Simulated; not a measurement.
# Neighbours in CaZrF₆, shell by shell

CaZrF₆ (space group Fm3̄m, No. 225), a = 8.512 Å. The picture shows the structure after relaxing cell and atoms with PBEsol.

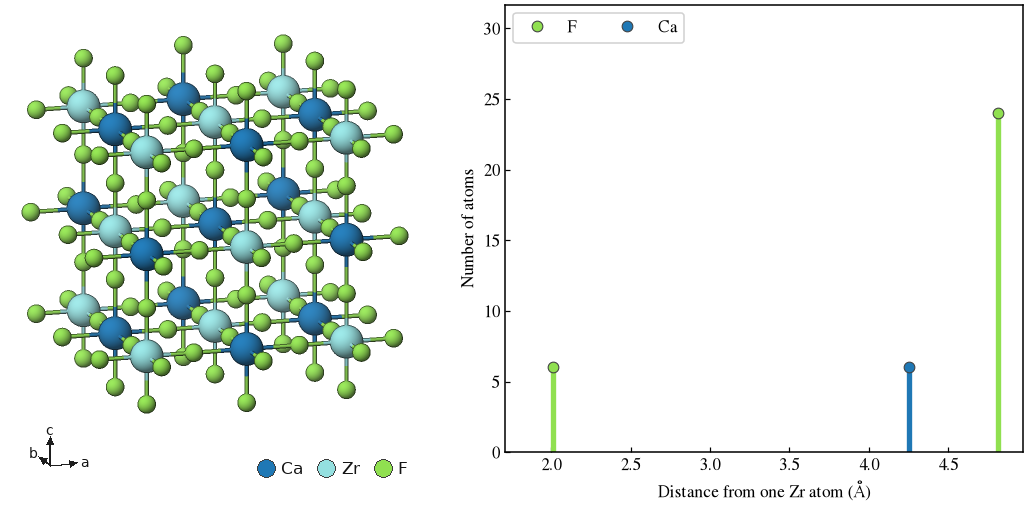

Counting outward from one Zr, the atoms come in shells: 6 F at 2.01 Å, 6 Ca at 4.26 Å and 24 F at 4.81 Å. These are the distances at which a pair distribution function of the crystal peaks.

| distance (Å) | element | atoms |
| --- | --- | --- |
| 2.010 | F | 6 |
| 4.256 | Ca | 6 |
| 4.812 | F | 24 |

Measured cost: 5.6 s on 4 threads of Arm Neoverse V1, shared host (cell relaxation, PBEsol, CaZrF6, 8 atoms, k-mesh 6×6×6, cutoff 420 eV).
